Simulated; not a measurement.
# TmIr2: one candidate of a structure search

Where does this trial cell of TmIr2 go when cell and atoms are let free?

Program: an electronic-structure code. Level of theory: DFT PBE, scalar-relativistic, plane waves, PAW; 4f electrons in the core of a trivalent norm-conserving potential. These are calculated values, not measurements.

## Step 1: The system as given

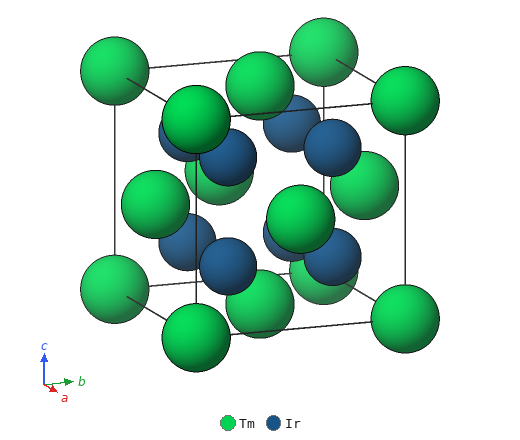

Start, viewed slightly off an axis; thulium green, iridium blue. Atoms on the faces are drawn again on the opposite ones. The cell drawn here is the conventional one.

Structure file:

```cif
data_structure
_symmetry_space_group_name_H-M 'Fm-3m'
_symmetry_Int_Tables_number 225
_cell_length_a 5.9577
_cell_length_b 5.9577
_cell_length_c 5.9577
_cell_angle_alpha 90.000
_cell_angle_beta 90.000
_cell_angle_gamma 90.000
_cell_volume 211.46
loop_
_atom_site_label
_atom_site_type_symbol
_atom_site_symmetry_multiplicity
_atom_site_Wyckoff_symbol
_atom_site_fract_x
_atom_site_fract_y
_atom_site_fract_z
_atom_site_occupancy
Tm1 Tm 4 a 0.00000 0.00000 0.00000 1
Ir1 Ir 8 c 0.25000 0.25000 0.75000 1
```

A structure generator made this guess: species swapped into a database cell of YbH2 (Fm-3m, No. 225), with Tm on the Yb sites and Ir on the H sites. Lengths come from tabulated atomic sizes and are only a guess.

## Step 2: The guess as it stands, on a coarse mesh

Input file input.yaml:

```yaml
crystal:
  lattice:
    - [0.0, 2.97884484, 2.97884484]
    - [2.97884484, 0.0, 2.97884484]
    - [2.97884484, 2.97884484, 0.0]
  atoms:
    - { symbol: Tm, position: [0.0, 0.0, 0.0] }
    - { symbol: Ir, position: [0.75, 0.75, 0.75] }
    - { symbol: Ir, position: [0.25, 0.25, 0.25] }
basis:
  ecutwfc: 690
kpoints:
  mp_grid: { grid: [6, 6, 6] }
hamiltonian:
  xc: pbe
  pseudopotentials:
    kind: paw
    paw: { Tm: "pseudopotentials/pbe/nc/lanthanide_3plus/Tm.nc.paw" }
scf:
  occupations: { method: gaussian, width: 0.1 }
  lower_state_search: "off"
output:
  forces: true
  stress: true
  eigenvalues: true
```

Started as:

```sh
$ dft run input.yaml --threads 1 --pin off --max-ram 2560MiB --backend cpu --events-out ev --progress --plain --runs-dir out
```

The program printed, cut to the lines that bear on the results:

```text
[...]
SCF converged after 7 iterations
Free energy (F): -25116.911820 eV
[...]
E sigma→0 (E₀):  -25116.905905 eV
Entropy (-TS):   -0.011830 eV (-3.943 meV/atom)
Fermi energy:    18.042202 eV
[...]
--- Forces (eV/Å), atoms counted from 1 ---
  atom   1  Tm    -0.00000000    -0.00000000    -0.00000000
  atom   2  Ir    -0.00000000    -0.00000000     0.00000000
  atom   3  Ir    -0.00000000    -0.00000000    -0.00000000
[...]
--- Stress (GPa, compression-positive) ---
       25.045121      -0.000000      -0.000000
        0.000000      25.045121      -0.000000
        0.000000       0.000000      25.045121
  P = ⅓ Tr σ = 25.0451 GPa (250.451 kbar)
--- Band table (eV; the first three rows and the last of 16) ---
  k-point 0: bands = ["-72.9238", "-72.9054", "-31.9142", "-29.9565", "-29.9565", "-29.9565", "-29.8248", "-29.8248", "-29.8248", "-5.2154", "-5.2154", "-5.2154", "10.9777", "13.5153", "13.5153", "15.7338", "15.7338", "15.7338", "17.2261", "17.2261", "17.2261", "19.5624", "19.5624", [...]
[...]
```

Run time: 2.6 s. Hardware: 1 thread of Intel Xeon at 2.70GHz, shared host; peak memory 0.37 GiB.

Read-out: pressure 25.0 GPa, largest force 0.00 eV/Å, gap on this mesh none (metal). A guess like this is first relaxed loosely on the coarse mesh.

## Step 3: Rough relaxation on the coarse mesh

Edit input.yaml of step 2 so:

```diff
@@ -25 +25,6 @@
   eigenvalues: true
+relax:
+  adjacent_minimum: "off"
+  f_tol: 0.04
+  max_steps: 70
+  cell: { stress_tol: 0.4 }
```

Started as:

```sh
$ dft run input.yaml --threads 1 --pin off --max-ram 2560MiB --backend cpu --events-out ev --progress --plain --runs-dir out
```

The program printed:

```text
Warning: RAYON_NUM_THREADS=1 ignored (pool sized by the plan → 1); use --threads N
Tm: read from a norm-conserving record beside PAW files; such a site has no one-centre terms, and under a hybrid no exact exchange with its core (scaled_semilocal), whatever hamiltonian.pseudopotentials.frozen_core_exchange says
Engine: dft, x86_64-unknown-linux-gnu
Pseudopotentials: kind: paw
Pseudopotential: Tm, nc, valence charge 11, recommended cutoff 680.284656 eV (normal), <dir>
Pseudopotential: Ir, paw, valence charge 17, recommended cutoff 420 eV (normal), Ir.paw
Functional definition: PBE
  parameter kappa = 0.804
  parameter beta = 0.06672455060314922
  exchange = pbe_x(kappa = kappa, mu = beta*pi^2/3)
  correlation = pbe_c(beta = beta)
Crystal: 3 atoms, lattice volume = 52.866 Å³
Basis set: ecut = 690 eV, 2109 PW (Γ), exchange–correlation on 80×80×80 points (8 copies of the dense FFT grid, shifted against one another)
Bands: 27, of which v1, the nominal top of the filled ones, is band 23 counted from 1 (22 counted from 0)
Symmetry: 48 space group operations
Space group: Fm-3m (ITA 225), of the structure as read, at distance tolerance 3.8e-5 Å
k-points: 16 of 216
Non-local potential: Tm, projectors of the file, l = 0: 2, l = 1: 2, l = 2: 2, l = 3: 1
Non-local potential: Ir, projectors of the file, l = 0: 3, l = 1: 2, l = 2: 2, l = 3: 1
PAW form: soft (Blöchl's): semilocal exchange-correlation on the pseudo side does not see the compensation charge
PAW one-centre angular grid: Ir, 590 points (default); XC on 64 Gauss nodes
Initial density: superposition of atomic densities (chi_scale 0.1, normalization cell, long waves kept (reshape's long-wave potential 0.00 eV rms))
Initial wavefunctions: pseudopotential atomic-orbital guess
Functional: x = pbe(κ = 0.804, μ = 0.2195149727645171), c = pbe(β = 0.06672455060314922)
SCF iter   1: F=—  HF=-25117.976133 eV  |F-HF|=—  |Δ(HF+E_count)|=         —  Δρ=7.52e-2  dr2=4.12e0  ethr=3.10e-3  ⟨swp⟩=5.6  Hψ=1602  notcnv=0
preconditioner: auto → none  [insulator: Δε(μ)=0.134 eV  Ē_g=10.553 eV  σ=0.100 eV  W_gap=0.50  n_scr=14 (ndim 8)  ℏωp=26.5 eV  f_vac=0.000  D(μ)=2.60/eV (n_scr^D=14)  ε∞_Penn≈7.3]
SCF iter   2: F=—  HF=-25116.962769 eV  |F-HF|=—  |Δ(HF+E_count)|=    1.01e0  Δρ=2.52e-2  dr2=2.27e-1  ethr=3.10e-3  ⟨swp⟩=3.0  Hψ=885  notcnv=0  defer=6
SCF iter   3: F=—  HF=-25116.914205 eV  |F-HF|=—  |Δ(HF+E_count)|=   4.86e-2  Δρ=1.23e-2  dr2=2.22e-2  ethr=5.04e-4  ⟨swp⟩=2.0  Hψ=641  notcnv=0  defer=6
SCF iter   4: F=—  HF=-25116.911946 eV  |F-HF|=—  |Δ(HF+E_count)|=   2.26e-3  Δρ=7.65e-4  dr2=4.45e-4  ethr=4.94e-5  ⟨swp⟩=2.2  Hψ=607  notcnv=0  defer=6
SCF iter   5: F=—  HF=-25116.911819 eV  |F-HF|=—  |Δ(HF+E_count)|=   1.27e-4  Δρ=1.24e-4  dr2=1.03e-5  ethr=9.89e-7  ⟨swp⟩=2.1  Hψ=749  notcnv=0  defer=6
SCF iter   6: F=—  HF=-25116.911820 eV  |F-HF|=—  |Δ(HF+E_count)|=   1.04e-6  Δρ=3.61e-5  dr2=9.80e-7  ethr=2.29e-8  ⟨swp⟩=2.0  Hψ=672  notcnv=0  defer=6
SCF iter   7: F=-25116.911820 eV  HF=-25116.911820 eV  |F-HF|=6.84e-10  |Δ(HF+E_count)|=   1.77e-7  Δρ=2.35e-6  dr2=1.67e-9  ethr=2.22e-10  ⟨swp⟩=8.4  Hψ=2028  notcnv=0
SCF 1 converged in 7 iterations: F = -25116.911820 eV  dr2 = 1.67e-9
relax step   1: F+E_penalty+E_count = -25116.91181978 eV  Δ(F+E_penalty+E_count) = +0.000e0 eV  max|allowed force component| = 9.252e-17 eV/Å  Δτ_max = 0.0000 Å  P = +25.045 GPa  Ω = 52.866 Å³  (7 SCF iters, dr2 threshold 1.00e-7 eV, accepted)
Crystal: 3 atoms, lattice volume = 60.980 Å³
Basis set: ecut = 690 eV, 2565 PW (Γ), exchange–correlation on 80×80×80 points (8 copies of the dense FFT grid, shifted against one another)
Initial density: handed on by an earlier stage of this run
Initial wavefunctions: those handed on with the density
iter 1 solved again at ethr=3.53e-4 eV; its pass at ethr=3.10e-3 eV (dr2=1.59e-1 eV) is discarded
SCF iter   1: F=—  HF=-25117.519262 eV  |F-HF|=—  |Δ(HF+E_count)|=         —  Δρ=1.23e-2  dr2=1.59e-1  ethr=3.53e-4  ⟨swp⟩=1.0  Hψ=2420  notcnv=0
preconditioner: auto → LDOS  [insulator: Δε(μ)=0.149 eV  Ē_g=9.672 eV  σ=0.100 eV  W_gap=0.60  n_scr=14 (ndim 8)  ℏωp=24.7 eV  f_vac=0.029  D(μ)=2.68/eV (n_scr^D=14)  ε∞_Penn≈7.5  β→1.0]
SCF iter   2: F=—  HF=-25117.501169 eV  |F-HF|=—  |Δ(HF+E_count)|=   1.81e-2  Δρ=1.09e-2  dr2=9.68e-2  ethr=3.53e-4  ⟨swp⟩=2.1  Hψ=673  notcnv=0
SCF iter   3: F=—  HF=-25117.482964 eV  |F-HF|=—  |Δ(HF+E_count)|=   1.82e-2  Δρ=1.44e-3  dr2=1.58e-3  ethr=2.15e-4  ⟨swp⟩=2.0  Hψ=683  notcnv=0
SCF iter   4: F=—  HF=-25117.482829 eV  |F-HF|=—  |Δ(HF+E_count)|=   1.35e-4  Δρ=2.90e-4  dr2=7.14e-5  ethr=3.52e-6  ⟨swp⟩=2.2  Hψ=730  notcnv=0
SCF iter   5: F=—  HF=-25117.482828 eV  |F-HF|=—  |Δ(HF+E_count)|=   7.26e-7  Δρ=3.48e-5  dr2=8.63e-7  ethr=1.59e-7  ⟨swp⟩=2.1  Hψ=605  notcnv=0
SCF iter   6: F=-25117.482829 eV  HF=-25117.482829 eV  |F-HF|=2.32e-9  |Δ(HF+E_count)|=   4.44e-7  Δρ=3.38e-6  dr2=5.54e-9  ethr=6.67e-10  ⟨swp⟩=6.5  Hψ=1782  notcnv=0
SCF 2 converged in 6 iterations: F = -25117.482829 eV  dr2 = 5.54e-9
relax step   2: F+E_penalty+E_count = -25117.48282864 eV  Δ(F+E_penalty+E_count) = -5.710e-1 eV  max|allowed force component| = 1.758e-16 eV/Å  Δτ_max = 0.0000 Å  P = +0.880 GPa  Ω = 60.980 Å³  energy of the carried Pulay correction = -9.031e-3 eV  (6 SCF iters, dr2 threshold 3.00e-7 eV, accepted)
Crystal: 3 atoms, lattice volume = 61.323 Å³
iter 1 solved again at ethr=5.24e-7 eV; its pass at ethr=3.10e-3 eV (dr2=2.36e-4 eV) is discarded
SCF iter   1: F=—  HF=-25117.483680 eV  |F-HF|=—  |Δ(HF+E_count)|=         —  Δρ=4.81e-4  dr2=2.52e-4  ethr=5.24e-7  ⟨swp⟩=2.1  Hψ=1970  notcnv=0
preconditioner: auto → LDOS  [metal: Δε(μ)=0.098 eV  Ē_g=9.671 eV  σ=0.100 eV  W_gap=0.43  n_scr=14 (ndim 8)  ℏωp=24.6 eV  f_vac=0.018  D(μ)=3.24/eV (n_scr^D=26)  β→1.0]
SCF iter   2: F=—  HF=-25117.483641 eV  |F-HF|=—  |Δ(HF+E_count)|=   3.89e-5  Δρ=3.83e-4  dr2=1.13e-4  ethr=5.24e-7  ⟨swp⟩=2.0  Hψ=597  notcnv=0
SCF iter   3: F=—  HF=-25117.483621 eV  |F-HF|=—  |Δ(HF+E_count)|=   2.07e-5  Δρ=5.92e-5  dr2=2.26e-6  ethr=2.51e-7  ⟨swp⟩=2.0  Hψ=591  notcnv=0
SCF iter   4: F=-25117.483620 eV  HF=-25117.483620 eV  |F-HF|=1.14e-8  |Δ(HF+E_count)|=   3.36e-7  Δρ=9.35e-6  dr2=6.39e-8  ethr=6.67e-10  ⟨swp⟩=5.9  Hψ=1882  notcnv=0
SCF 3 converged in 4 iterations: F = -25117.483620 eV  dr2 = 6.39e-8
relax step   3: F+E_penalty+E_count = -25117.48362040 eV  Δ(F+E_penalty+E_count) = -7.918e-4 eV  max|allowed force component| = 1.820e-16 eV/Å  Δτ_max = 0.0000 Å  P = +0.194 GPa  Ω = 61.323 Å³  energy of the carried Pulay correction = -9.385e-3 eV  (4 SCF iters, dr2 threshold 3.00e-7 eV, accepted)
Initial wavefunctions: pseudopotential atomic-orbital guess (no wavefunctions were taken with the density)
iter 1 solved again at ethr=2.14e-7 eV; its pass at ethr=3.10e-3 eV (dr2=9.63e-5 eV) is discarded
SCF iter   1: F=—  HF=-25117.502260 eV  |F-HF|=—  |Δ(HF+E_count)|=         —  Δρ=8.04e-4  dr2=2.21e-5  ethr=2.14e-7  ⟨swp⟩=3.4  Hψ=2708  notcnv=0
preconditioner: auto → LDOS  [metal: Δε(μ)=0.096 eV  Ē_g=9.673 eV  σ=0.100 eV  W_gap=0.42  n_scr=14 (ndim 8)  ℏωp=24.6 eV  f_vac=0.018  D(μ)=3.26/eV (n_scr^D=26)  β→1.0]
SCF iter   2: F=—  HF=-25117.502953 eV  |F-HF|=—  |Δ(HF+E_count)|=   6.92e-4  Δρ=2.74e-5  dr2=1.11e-7  ethr=4.91e-8  ⟨swp⟩=2.0  Hψ=678  notcnv=0
SCF iter   3: F=—  HF=-25117.502955 eV  |F-HF|=—  |Δ(HF+E_count)|=   2.09e-6  Δρ=5.63e-6  dr2=2.13e-8  ethr=4.27e-12  ⟨swp⟩=7.5  Hψ=2147  notcnv=0
SCF iter   4: F=—  HF=-25117.502955 eV  |F-HF|=—  |Δ(HF+E_count)|=   1.23e-9  Δρ=2.73e-6  dr2=5.08e-9  ethr=4.73e-11  ⟨swp⟩=2.4  Hψ=710  notcnv=0
SCF iter   5: F=-25117.502955 eV  HF=-25117.502955 eV  |F-HF|=2.55e-10  |Δ(HF+E_count)|=  8.73e-10  Δρ=1.01e-6  dr2=6.36e-10  ethr=4.27e-12  ⟨swp⟩=4.4  Hψ=1377  notcnv=0
SCF 4 converged in 5 iterations: F = -25117.502955 eV  dr2 = 6.36e-10
relax step   4: F+E_penalty+E_count = -25117.50295470 eV  Δ(F+E_penalty+E_count) = -1.933e-2 eV  max|allowed force component| = 1.881e-16 eV/Å  Δτ_max = 0.0000 Å  P = +0.606 GPa  Ω = 61.323 Å³  stress off target by 6.06e-1 GPa  SCF on the basis re-selected at this cell (its energy is not comparable with the rows above)  (5 SCF iters)
basis re-selected at this cell: Δ(F+E_penalty+E_count) = -1.933e-2 eV, ΔP = +0.412 GPa vs the last step (what re-selecting the basis moved, of the pressure what is left beyond the Pulay correction that the steps carried, after the strain that the cell walked since its last selection, with what the two solves' SCF thresholds leave and, on support functions, any second-order correction that the steps lacked; it is no measure of the basis error at this ecutwfc). This SCF's stress stands 6.06e-1 GPa from its target on what of the cell is left free (relax.cell.stress_tol is 4.00e-1 GPa) and its largest allowed force component is 1.88e-16 eV/Å (relax.f_tol is 4.00e-2 eV/Å): not within both, so this SCF does not close the relaxation
Crystal: 3 atoms, lattice volume = 61.628 Å³
Basis set: ecut = 690 eV, 2637 PW (Γ), exchange–correlation on 80×80×80 points (8 copies of the dense FFT grid, shifted against one another)
iter 1 solved again at ethr=4.17e-7 eV; its pass at ethr=3.10e-3 eV (dr2=1.88e-4 eV) is discarded
SCF iter   1: F=—  HF=-25117.503276 eV  |F-HF|=—  |Δ(HF+E_count)|=         —  Δρ=4.28e-4  dr2=2.01e-4  ethr=4.17e-7  ⟨swp⟩=2.2  Hψ=1975  notcnv=0
preconditioner: auto → LDOS  [metal: Δε(μ)=0.082 eV  Ē_g=9.671 eV  σ=0.100 eV  W_gap=0.38  n_scr=14 (ndim 8)  ℏωp=24.6 eV  f_vac=0.018  D(μ)=3.25/eV (n_scr^D=26)  β→1.0]
SCF iter   2: F=—  HF=-25117.503246 eV  |F-HF|=—  |Δ(HF+E_count)|=   3.05e-5  Δρ=3.46e-4  dr2=9.35e-5  ethr=4.17e-7  ⟨swp⟩=2.0  Hψ=597  notcnv=0
SCF iter   3: F=—  HF=-25117.503229 eV  |F-HF|=—  |Δ(HF+E_count)|=   1.70e-5  Δρ=5.16e-5  dr2=1.71e-6  ethr=2.08e-7  ⟨swp⟩=2.0  Hψ=591  notcnv=0
SCF iter   4: F=-25117.503229 eV  HF=-25117.503229 eV  |F-HF|=9.08e-9  |Δ(HF+E_count)|=   2.52e-7  Δρ=8.24e-6  dr2=4.96e-8  ethr=6.67e-10  ⟨swp⟩=5.9  Hψ=1838  notcnv=0
SCF 5 converged in 4 iterations: F = -25117.503229 eV  dr2 = 4.96e-8
relax step   5: F+E_penalty+E_count = -25117.50322856 eV  Δ(F+E_penalty+E_count) = -2.739e-4 eV  max|allowed force component| = 1.110e-16 eV/Å  Δτ_max = 0.0000 Å  P = +0.027 GPa  Ω = 61.628 Å³  energy of the carried Pulay correction = -3.259e-4 eV  (4 SCF iters, dr2 threshold 3.00e-7 eV, accepted)
iter 1 solved again at ethr=1.75e-7 eV; its pass at ethr=3.10e-3 eV (dr2=7.87e-5 eV) is discarded
SCF iter   1: F=—  HF=-25117.503522 eV  |F-HF|=—  |Δ(HF+E_count)|=         —  Δρ=6.94e-5  dr2=9.47e-8  ethr=1.75e-7  ⟨swp⟩=3.6  Hψ=2749  notcnv=0
preconditioner: auto → LDOS  [metal: Δε(μ)=0.083 eV  Ē_g=9.672 eV  σ=0.100 eV  W_gap=0.38  n_scr=14 (ndim 8)  ℏωp=24.6 eV  f_vac=0.018  D(μ)=3.27/eV (n_scr^D=26)  β→1.0]
SCF iter   2: F=—  HF=-25117.503567 eV  |F-HF|=—  |Δ(HF+E_count)|=   4.50e-5  Δρ=5.17e-6  dr2=1.68e-8  ethr=2.10e-10  ⟨swp⟩=2.6  Hψ=795  notcnv=0
SCF iter   3: F=—  HF=-25117.503567 eV  |F-HF|=—  |Δ(HF+E_count)|=  5.57e-10  Δρ=3.13e-6  dr2=7.64e-9  ethr=3.73e-11  ⟨swp⟩=2.0  Hψ=741  notcnv=0
SCF iter   4: F=-25117.503567 eV  HF=-25117.503567 eV  |F-HF|=2.42e-9  |Δ(HF+E_count)|=   3.71e-9  Δρ=1.06e-6  dr2=5.78e-10  ethr=4.27e-12  ⟨swp⟩=3.2  Hψ=1587  notcnv=0
SCF 6 converged in 4 iterations: F = -25117.503567 eV  dr2 = 5.78e-10
relax step   6: F+E_penalty+E_count = -25117.50356747 eV  Δ(F+E_penalty+E_count) = -3.389e-4 eV  max|allowed force component| = 1.449e-16 eV/Å  Δτ_max = 0.0000 Å  P = +0.029 GPa  Ω = 61.628 Å³  stress off target by 2.93e-2 GPa  SCF on the basis re-selected at this cell (its energy is not comparable with the rows above)  (4 SCF iters)
basis re-selected at this cell: Δ(F+E_penalty+E_count) = -3.389e-4 eV, ΔP = +0.002 GPa vs the last step (what re-selecting the basis moved, of the pressure what is left beyond the Pulay correction that the steps carried, after the strain that the cell walked since its last selection, with what the two solves' SCF thresholds leave and, on support functions, any second-order correction that the steps lacked; it is no measure of the basis error at this ecutwfc). This SCF's stress stands 2.93e-2 GPa from its target on what of the cell is left free (relax.cell.stress_tol is 4.00e-1 GPa) and its largest allowed force component is 1.45e-16 eV/Å (relax.f_tol is 4.00e-2 eV/Å): within both
SCF converged after 4 iterations
Free energy (F): -25117.503567 eV
Harris-Foulkes:  -25117.503567 eV  (|F-HF|=2.42e-9)
Internal energy: -25117.487196 eV  (E = F + TS)
E sigma→0 (E₀):  -25117.495382 eV
Entropy (-TS):   -0.016371 eV (-5.457 meV/atom)
Fermi energy:    14.796322 eV
--- Per-component energies (eV) ---
  E_band       = -549.473846
  E_kinetic    = 1565.123556
  E_local      = -3874.104008  (includes V_loc(G=0)·N_el)
  E_nonlocal   = 132.982465
  E_hartree    = 1451.484828
  E_xc         = -852.442450
  E_vxc        = -809.944905  (∫ρ·V_xc dr)
  E_paw        = -18448.502743  (= ΣΔE_a)
  E_vpaw       = -466.502205  (= ΣTr[D̂ρ^β])
  E_aug_tail   = -0.000048  (compensation charges beyond the density's cutoff)
  E_ewald      = -5092.028797
  E_smearing   = -0.016371  (= −TS)
  E_closure    = 0.000000  (closes the sum)
  Σ components = -25117.503567   (vs F -25117.503567, Δ=0.00e0)
--- Forces (eV/Å), atoms counted from 1 ---
  atom   1  Tm    -0.00000000     0.00000000    -0.00000000
  atom   2  Ir     0.00000000     0.00000000     0.00000000
  atom   3  Ir    -0.00000000    -0.00000000    -0.00000000
  max |Σ_I F_I| component: 3.70e-17 eV/Å
--- Stress (GPa, compression-positive) ---
        0.029322       0.000000       0.000000
        0.000000       0.029322      -0.000000
        0.000000      -0.000000       0.029322
  P = ⅓ Tr σ = 0.0293 GPa (0.293 kbar)
--- Band table (eV; the first three rows and the last of 16) ---
  k-point 0: bands = ["-75.9810", "-75.9729", "-35.4289", "-32.9385", "-32.9385", "-32.9385", "-32.8662", "-32.8662", "-32.8662", "-8.5172", "-8.5172", "-8.5172", "8.4493", "11.2684", "11.2684", "12.8384", "12.8384", "12.8384", "14.2133", "14.2133", "14.2133", "16.0080", "16.0080", "17.3398", "17.3398", "17.3398", "21.6378"]
  k-point 1: bands = ["-75.9804", "-75.9735", "-35.4334", "-32.9339", "-32.9338", "-32.9338", "-32.8712", "-32.8712", "-32.8655", "-8.5274", "-8.5145", "-8.5145", "8.9021", "11.4651", "11.4651", "12.5882", "12.8878", "12.8878", "14.1007", "14.1007", "14.4633", "15.3053", "15.3053", "15.9006", "18.1314", "18.1314", "21.3571"]
  k-point 2: bands = ["-75.9790", "-75.9749", "-35.4424", "-32.9209", "-32.9209", "-32.9184", "-32.8848", "-32.8848", "-32.8702", "-8.5472", "-8.5098", "-8.5098", "10.0846", "12.0230", "12.0230", "12.4470", "12.9535", "12.9535", "13.8251", "13.8251", "13.8285", "14.3840", "14.3840", "14.5531", "19.0189", "19.0189", "21.1517"]
  k-point 15: bands = ["-75.9776", "-75.9763", "-35.4532", "-32.9519", "-32.9263", "-32.9200", "-32.8810", "-32.8563", "-32.8521", "-8.5608", "-8.5192", "-8.4989", "11.1646", "11.4177", "11.7111", "12.5556", "12.7010", "13.3224", "13.4835", "13.8039", "14.4714", "14.6189", "15.3132", "16.8411", "16.9371", "17.1715", "20.0022"]
--- Relaxed structure (4 steps of the walk, 4 accepted, 2 SCFs on fresh bases) ---
  F+E_penalty+E_count = -25117.50356747 eV   max|allowed force component| = 1.449e-16 eV/Å   (the final SCF, on the basis selected at the relaxed cell)
  cell:  # Å, volume = 61.6278 Å³
    - [-2.292917414803015e-34, 3.13508110279537, 3.13508110279537]
    - [3.13508110279537, 1.1719355675659856e-33, 3.13508110279537]
    - [3.13508110279537, 3.13508110279537, 5.827831762624333e-34]
  atoms:
    - { symbol: Tm, position: [-2.8429003691330114e-33, 4.893631229741805e-33, 3.4151312377730393e-34] }
    - { symbol: Ir, position: [0.75, 0.75, 0.75] }
    - { symbol: Ir, position: [0.25, 0.25, 0.25] }
```

Wall time 17 s (1 thread of Intel Xeon at 2.70GHz, shared host); peak memory 0.4 GiB.

The steps of the relaxation:

```
step  E - E(step 1) (eV/cell)  largest force component (eV/Å)  pressure (GPa)  volume (Å³)
   1                   0.0000                          0.0000           25.05        52.87
   2                  -0.5710                          0.0000            0.88        60.98
   3                  -0.5718                          0.0000            0.19        61.32
   4                  -0.5911                          0.0000            0.61        61.32
   5                  -0.5914                          0.0000            0.03        61.63
   6                  -0.5917                          0.0000            0.03        61.63
```

Step 1 is the start. Steps 4, 6 each repeat the geometry before them on a plane-wave basis chosen anew, so the energy can jump there without any move.

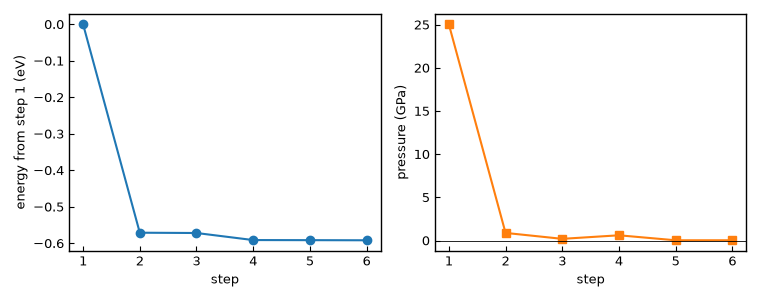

Energy and pressure along the relaxation.

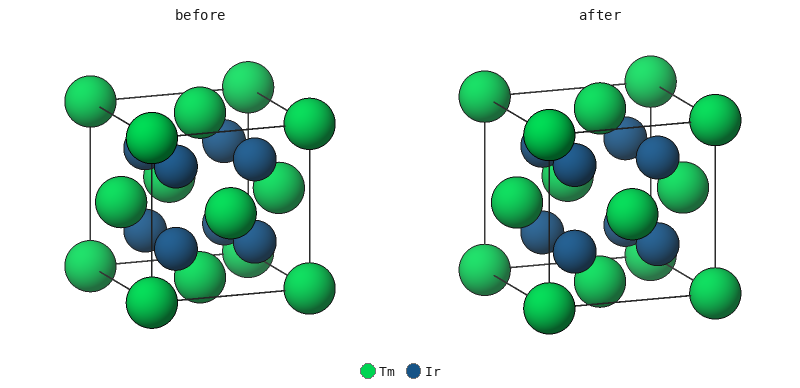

The structure before (left) and after (right) the relaxation, drawn at the same scale.

Lengths and angles in the start's conventional setting:

|  | before | after | change |
| --- | --- | --- | --- |
| a (Å) | 5.958 | 6.270 | +5.2 % |
| b (Å) | 5.958 | 6.270 | +5.2 % |
| c (Å) | 5.958 | 6.270 | +5.2 % |
| volume (Å³/atom) | 17.62 | 20.54 | +16.6 % |
| shortest distance (Å) | 2.580 | 2.715 | +5.2 % |
| space group (0.01 Å) | Fm-3m | Fm-3m | same |

Forces and stress were held to the start's 48 operations: a distortion of lower symmetry was not tested.

[end of part 1 of 2]
